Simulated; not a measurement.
# Magnetic order in a calculation of GdNi₂

GdNi₂ in the cubic space group Fd3̄m. Collinear spins, PBEsol+U. Red arrows stand for moments up, blue ones for moments down; the arrows' direction in space is only a way to draw them. Other atoms are drawn small. Thin lines mark a cell that repeats in the calculation.

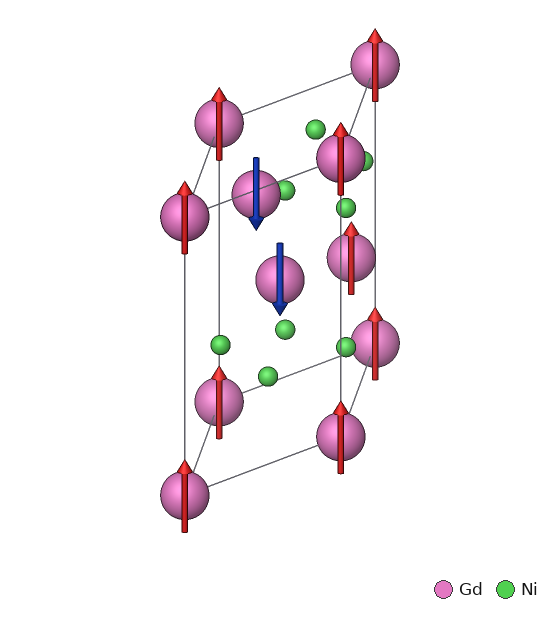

The Gd atoms carry 7.08 μB each, as the program attributes them to the atoms. Counted once each, as many moments point up as down, so the order is antiferromagnetic; the picture shows some atoms more than once. Seen from any one Gd atom, of the 4 Gd at 3.09 Å, 1 is parallel and 3 antiparallel; of the 12 Gd at 5.05 Å, 6 are parallel and 6 antiparallel; of the 12 Gd at 5.93 Å, 9 are parallel and 3 antiparallel. One run doesn't tell whether another order has a lower energy.

The run (SCF, PBEsol+U, spin-polarised, GdNi2, 12 atoms, k-mesh 5×10×10, cutoff 420 eV) took 4.3 min on 4 threads of Arm Neoverse V2, shared host.
